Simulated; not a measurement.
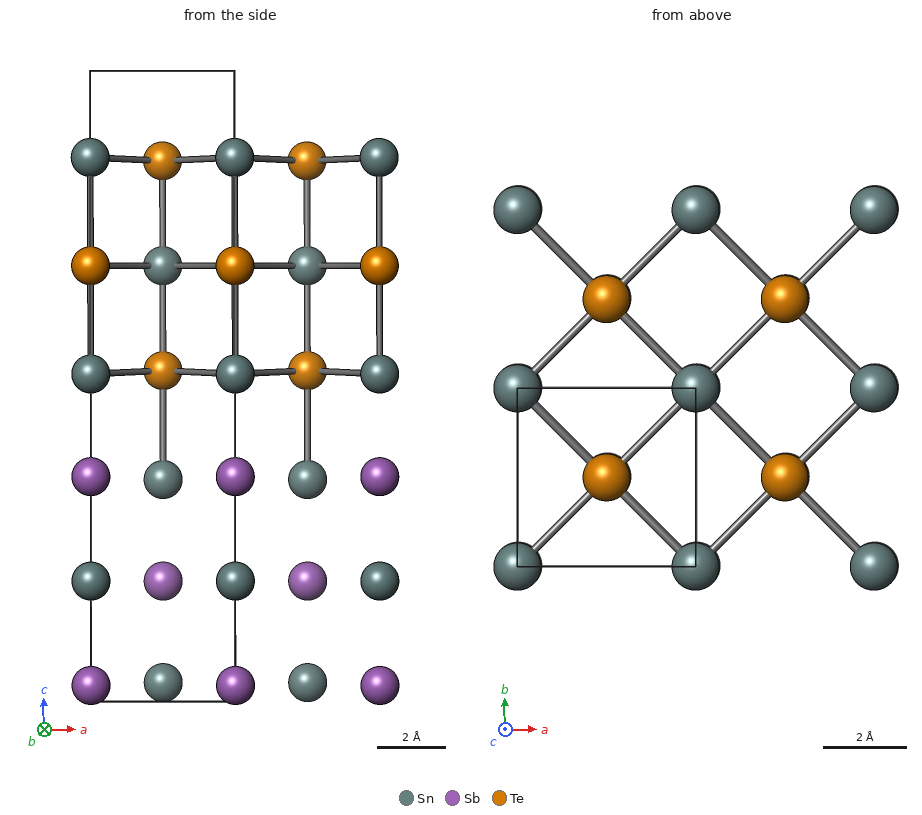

A ball-and-stick picture of a periodic stack of two materials, seen from the side and from above; the box is the simulation cell in a reduced setting, and 2×2 cells are drawn in the plane (a layer on the cell's face shows at both ends).

Give the two components and their Miller indices.

SnSb (1 0 0) (Fm-3m, 6 atoms) and SnTe (1 0 0) (Fm-3m, 6 atoms).

Give the in-plane cell and the period of the stack.

The in-plane vectors are 4.30 and 4.30 Å long, those of SnSb, to which SnTe is strained; the stack repeats after 18.8 Å.

The atoms and the stacking vector were relaxed with the program, DFT PBEsol, scalar-relativistic, plane waves, PAW, the in-plane cell held. The two parents, named as they started, are listed structures, not always the stable forms, and thin layers can change their stacking on relaxation.

Run time: the PBEsol cell relaxation behind this (12 atoms in its input) took 6.6 min (wall time) on one thread (processor not recorded). The program was a development build.
